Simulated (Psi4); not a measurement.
# C2H4O (oxirane) at OMP2/def2-SVPD (density fitting for correlation)

Aim: the vertical ionisation energy of C2H4O (oxirane) at OMP2/def2-SVPD (density fitting for correlation), from 2 runs. 

The results are computed with Psi4 1.11.

**Experimental background.**

Oxirane is a three-membered ring of two CH$_2$ groups bridged by oxygen, with $C_{2v}$ symmetry; its $b$ axis is the twofold axis through the oxygen atom, its $a$ axis runs along the C–C direction, and its $c$ axis is normal to the ring [3]. The ground-state rotational constants of the main isotopologue, from millimetre and submillimetre spectra of the room-temperature gas, are $A = 25483.86273(9)$, $B = 22120.87303(7)$ and $C = 14097.82581(8)$ MHz in the A reduction, representation I$^r$ [1]. Figures in parentheses are one standard deviation in the last digits, here and below.

The same reduction and representation serve for two rarer species observed in natural abundance. With one $^{13}$C the constants are $A = 25291.99778(17)$, $B = 21597.97459(13)$ and $C = 13825.77925(14)$ MHz; with $^{18}$O they are $A = 23992.43450(20)$, $B = 22121.17197(14)$ and $C = 13628.24006(9)$ MHz [1]. Because oxygen lies on the $b$ axis, its substitution lowers $A$ and $C$ but leaves $B$ within 0.3 MHz of the main species.

Deuterated samples were synthesized, and their constants are given in the S reduction, representation III$^l$. For c-C$_2$H$_3$DO they are $A = 24252.67022(4)$, $B = 19905.49384(4)$ and $C = 13327.59208(5)$ MHz [2]. For c-CD$_2$CH$_2$O, with both deuterium atoms on one carbon, they are $A = 23062.78667(4)$, $B = 18013.45132(3)$ and $C = 12727.73591(3)$ MHz [3]. For the main species, changing the reduction or representation moves the constants by up to a few hundredths of a megahertz [1], far more than the fit uncertainties, so the convention has to be matched before the last digits are compared.

All these constants include zero-point vibration, which typically places them below the values for the static equilibrium structure by something of the order of 1%.

The dipole moment of the main isotopologue lies along $b$ and is 1.90 D [1][2][3]. All three papers take it from one earlier measurement, raised by 0.02 D to follow a newer reference value for the dipole of OCS.

Sources

[1] "Rotational spectroscopy of isotopic oxirane, $c$-C$_2$H$_4$O" (2022, arXiv:2201.09266)
[2] "Rotational spectroscopy of mono-deuterated oxirane ($c$-C$_2$H$_3$DO) and its detection towards IRAS 16293$-$2422 B" (2022, arXiv:2209.01414)
[3] "Rotational spectroscopy of oxirane-\textit{2,2}-$d_2$, $c$-CD$_2$CH$_2$O, and its tentative detection toward IRAS 16293$-$2422~B" (2023, arXiv:2304.12045)

The runs below aren't set against these values.

**1. The molecule**

C2H4O: 7 atoms, total charge 0, spin state singlet. SMILES: `C1CO1`. Geometry: relaxed at PBE0-D4/def2-TZVP.

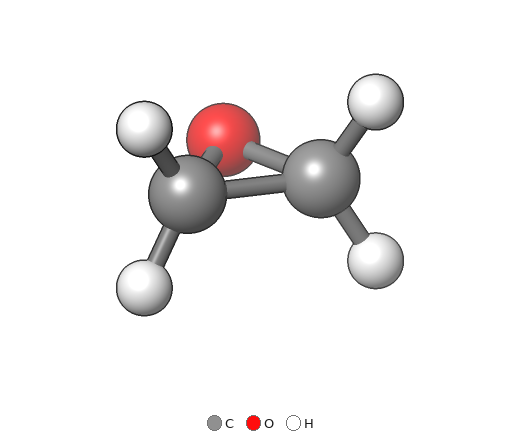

Viewed from a chosen angle; carbon grey, oxygen red, hydrogen white.

**2. A single-point energy at OMP2/def2-SVPD (density fitting for correlation)**

Input file c2h4o.inp:

```
memory 1600 mb

molecule mol {
  0 1
  C     -1.14233944    -0.51570626    -0.57390982
  C      1.22832198     0.31029303     0.56124866
  O     -0.64231791     2.07983257    -0.16308336
  H     -1.17011842    -1.10492287    -2.54149267
  H     -2.60479849    -1.32866644     0.61775147
  H      1.50611172     0.10355699     2.58609020
  H      2.94079180     0.32730056    -0.57315393
  units au
  symmetry c1
}

set {
  basis           def2-SVPD
  puream          true
  e_convergence   1e-09
  d_convergence   1e-08
  scf_type        pk
  num_frozen_docc 3
}

energy('omp2')
```

Run with:

```sh
$ psi4 -i c2h4o.inp -o c2h4o.out -n 1
```

c2h4o.out:

```text
[...]
  Running in c1 symmetry.
[...]
  Nuclear repulsion =   75.707398170660454
[...]
  Multiplicity = 1
[...]
  Nalpha       = 12
  Nbeta        = 12
[...]
    Number of basis functions: 95
[...]
   @RHF iter   1:  -152.70772405156947   -3.45688e-01   3.25045e-03 DIIS/ADIIS
[...]
   @RHF iter  10:  -152.76109091711675   -1.94689e-11   8.19652e-09 DIIS
[...]
    Orbital Energies [Eh]
    ---------------------
    Doubly Occupied:
       1A    -20.573708     2A    -11.294103     3A    -11.293296
       4A     -1.411715     5A     -0.921808     6A     -0.858071
       7A     -0.711862     8A     -0.669453     9A     -0.559478
      10A     -0.544824    11A     -0.457195    12A     -0.454515
[...]
  @RHF Final Energy:  -152.76109091711675
   => Energetics <=
    Nuclear Repulsion Energy =             75.7073981706604542
    One-Electron Energy =                -357.4369211424685773
    Two-Electron Energy =                 128.9684320546913909
    Total Energy =                       -152.7610909171167464
[...]
 Multipole Moments:
 ------------------------------------------------------------------------------------
     Multipole            Electronic (a.u.)      Nuclear  (a.u.)        Total (a.u.)
 ------------------------------------------------------------------------------------
 L = 1.  Multiply by 2.5417464519 to convert [e a0] to [Debye]
 Dipole X            :         -0.4552684            0.7182576            0.2629892
 Dipole Y            :          1.4496407           -2.2872290           -0.8375883
 Dipole Z            :         -0.1042094            0.1643550            0.0601456
 Magnitude           :                                                    0.8799630
[...]
	Warning: cc_lambda option is changed to TRUE
	For this residual convergence, default PCG convergence is:     1.00e-07
[...]
	DF-MP2 Total Energy (a.u.)         :  -153.24080830319093
[...]
	DF-MP2 Total Energy (a.u.)         :  -153.24728541521455
[...]
	DF-OMP2 Total Energy (a.u.)        :  -153.24728541520864
[...]
```

Wall time 7.5 s (1 thread of Intel Xeon 6975P-C (Granite Rapids), shared host); peak memory 0.34 GiB.

**3. The doublet cation at the same level**

Input file c2h4o.py:

```python
import psi4

psi4.set_memory('1600 MB')
psi4.set_num_threads(1)
psi4.set_output_file('output.dat', False)

mol = psi4.geometry("""
1 2
C
C 1 1.457967
O 2 1.415509 1 59.00454
H 1 1.086983 3 115.33863 2 -110.54524
H 1 1.087037 4 115.62793 3 138.79592
H 2 1.087055 3 115.34416 1 -110.54408
H 2 1.087032 6 115.62227 3 138.79474
units angstrom
symmetry c1
""")

psi4.set_options({
    'basis': 'def2-SVPD',
    'reference': 'uhf',
    'puream': True,
    'e_convergence': 1e-09,
    'd_convergence': 1e-08,
    'scf_type': 'pk',
    'num_frozen_docc': 3,
    'maxiter': 200,
})

e, wfn = psi4.energy('omp2', molecule=mol, return_wfn=True)
print(f'omp2 energy: {e:.10f} Eh')
```

Run with:

```sh
$ python c2h4o.py
```

output.dat:

```text
[...]
  Running in c1 symmetry.
[...]
  Nuclear repulsion =   75.707401054971911
[...]
  Multiplicity = 2
[...]
  Nalpha       = 12
  Nbeta        = 11
[...]
    Number of basis functions: 95
[...]
   @UHF iter   1:  -152.32205430197760    3.99823e-02   3.24397e-03 DIIS/ADIIS
[...]
   @UHF iter  14:  -152.41763076857532   -2.41585e-12   7.60587e-09 DIIS
[...]
   @S^2 Observed:                7.626032077E-01
[...]
    Orbital Energies [Eh]
    ---------------------
    Alpha Occupied:
       1A    -21.035539     2A    -11.578406     3A    -11.577575
       4A     -1.845121     5A     -1.261585     6A     -1.168847
       7A     -1.108954     8A     -1.007046     9A     -0.933725
      10A     -0.864903    11A     -0.820589    12A     -0.775181
    Alpha Virtual:
      13A     -0.076897    14A     -0.064660    15A     -0.051542
      16A     -0.036647    17A     -0.023541    18A     -0.000111
      19A      0.048313    20A      0.049627    21A      0.050641
      22A      0.050934    23A      0.094038    24A      0.096036
      25A      0.124936    26A      0.152431    27A      0.170291
[...]
  @UHF Final Energy:  -152.41763076857532
   => Energetics <=
    Nuclear Repulsion Energy =             75.7074010549719105
    One-Electron Energy =                -349.6322140924268069
    Two-Electron Energy =                 121.5071822688795748
    Total Energy =                       -152.4176307685753216
  UHF NO Occupations:
  HONO-2 :   10  A 1.9983999
  HONO-1 :   11  A 1.9975462
[...]
 Multipole Moments:
 ------------------------------------------------------------------------------------
     Multipole            Electronic (a.u.)      Nuclear  (a.u.)        Total (a.u.)
 ------------------------------------------------------------------------------------
 L = 1.  Multiply by 2.5417464519 to convert [e a0] to [Debye]
 Dipole X            :         -0.0000063            0.0000445            0.0000381
 Dipole Y            :         -1.6889251            2.4029817            0.7140566
 Dipole Z            :         -0.0000161            0.0000233            0.0000072
 Magnitude           :                                                    0.7140566
[...]
	Warning: cc_lambda option is changed to TRUE
	For this residual convergence, default PCG convergence is:     1.00e-07
[...]
	DF-SCS-MP2 Total Energy (a.u.)     :  -152.83332346634356
	DF-SOS-MP2 Total Energy (a.u.)     :  -152.83200952194443
[...]
	DF-SCS-OMP2 Total Energy (a.u.)    :  -152.84252324047455
	DF-SOS-OMP2 Total Energy (a.u.)    :  -152.80520461382210
	DF-SCS(N)-OMP2 Total Energy (a.u.) :  -152.59519076250120
[...]
	DF-OMP2 Total Energy (a.u.)        :  -152.84931779360019
[...]
```

The script printed:

```text
omp2 energy: -152.8493177936 Eh
```

Run time: 19 s. Hardware: 1 thread of Intel Xeon 6975P-C (Granite Rapids), shared host; peak memory 0.34 GiB.

**4. Results**

Level: OMP2/def2-SVPD (density fitting for correlation), 3 core orbitals frozen.

```
                                                                  quantity          value
                                               singlet C2H4O: total energy  -153.24729 Eh
                        singlet C2H4O: HOMO energy (Hartree–Fock orbitals)      -12.37 eV
                        singlet C2H4O: LUMO energy (Hartree–Fock orbitals)        2.76 eV
                      singlet C2H4O: HOMO–LUMO gap (Hartree–Fock orbitals)       15.12 eV
                singlet C2H4O: correlation energy (3 core orbitals frozen)     -486.2 mEh
                                              doublet cation: total energy  -152.84932 Eh
doublet cation: HOMO energy (Hartree–Fock orbitals) (highest over α and β)      -20.83 eV
 doublet cation: LUMO energy (Hartree–Fock orbitals) (lowest over α and β)       -6.67 eV
               doublet cation: correlation energy (3 core orbitals frozen)     -431.7 mEh
                         doublet cation: ⟨S²⟩ of the reference determinant          0.763
                        vertical ionisation energy (to the doublet cation)      10.829 eV
```

The vertical ionisation energy comes to 10.83 eV (250 kcal/mol).
